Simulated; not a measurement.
# IrO₂: phonon dispersion

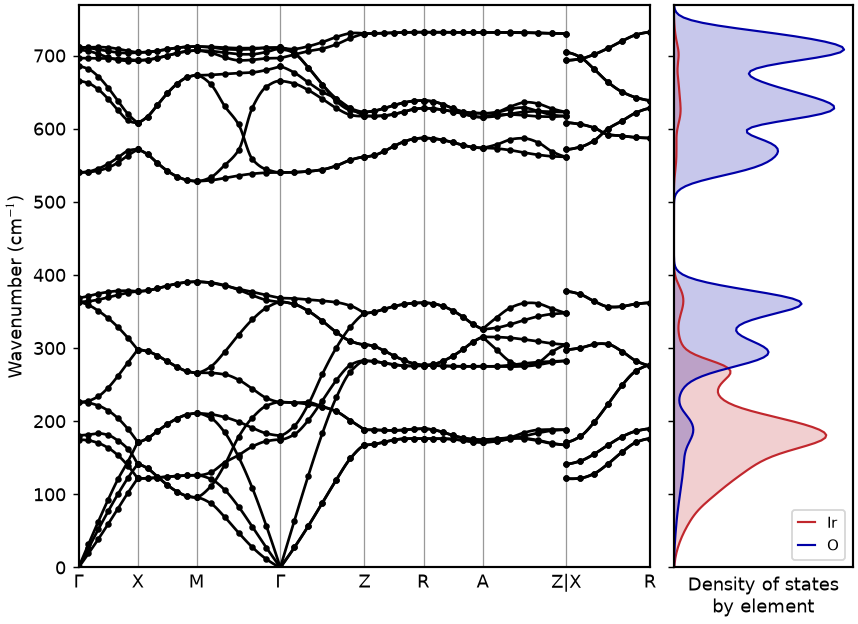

IrO₂ in the tetragonal space group P4₂/mnm; a = 4.529 Å and c = 3.180 Å. The phonons were computed with PBE by density-functional perturbation theory on 3 × 3 × 4 wavevectors (a plane-wave cutoff of 420 eV and 9 × 9 × 12 k-points), at the computed lattice constants. The density of states beside it is slightly smoothed. Dots mark the points of the path between which the lines are smooth curves.

18 branches are drawn, three for each of the six atoms of the primitive cell. On the lines shown the spectrum ends at 732 cm⁻¹, at R and A. A gap from 391 to 528 cm⁻¹ parts the lower 10 branches from the upper 8. Under the gap Ir carries about 55 % of the kinetic energy, over it O carries about 95 %. Next to Γ, towards X, the slopes of the three acoustic branches are 3.1, 4.3 and 5.1 km/s; these are the speeds of sound in that direction. Along Γ–Z, for example, the two lowest branches coincide: they are the transverse acoustic pair, which reaches 168 cm⁻¹ at Z. With these modes the heat capacity at 300 K is 71 % of the Dulong–Petit value.

Run time: 1.7 min on 1 × NVIDIA GB200 (shared by up to 2 runs) with 16 threads of Arm Neoverse V2, shared host (DFPT phonons and electron-phonon coupling, PBE, IrO2, 6 atoms, k-mesh 9×9×12, cutoff 420 eV, q-mesh 3×3×4, dense mesh 12×12×16).
